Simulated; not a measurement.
# CaAl₂SiO₆: crystal structure

CaAl₂SiO₆ in the monoclinic space group C2; a = 9.625 Å, b = 8.623 Å, c = 5.278 Å and β = 105.9°. The picture shows the structure after relaxing cell and atoms with PBEsol.

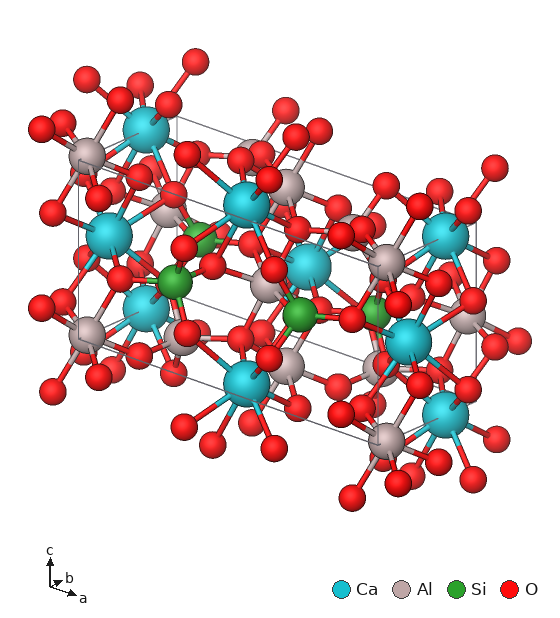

Thin lines mark the conventional cell. Atoms beyond the cell are drawn where they complete the neighbours of those inside.

Each Ca has eight O neighbours, 2.36–2.53 Å away. Of the 8 Al atoms in the cell, 4 have four O neighbours, 1.73–1.78 Å away, at the corners of a distorted tetrahedron. The other 4 have six O neighbours, 1.84–2.03 Å away, at the corners of a distorted octahedron. Each Si has four O neighbours, 1.62–1.65 Å away, at the corners of a tetrahedron. No two SiO₄ tetrahedra have an atom in common. Taken together, the bonds run through the whole crystal in three dimensions.

The conventional cell holds 4 formula units in 421.2 Å³, which makes a density of 3.44 g/cm³. Whether CaAl₂SiO₆ takes this structure at room conditions isn't tested here.

Cost of the run (cell relaxation, PBEsol, CaAl2SiO6, 20 atoms, k-mesh 5×5×6, cutoff 420 eV): 3.1 min of wall time on 4 threads of Arm Neoverse V1, shared host.
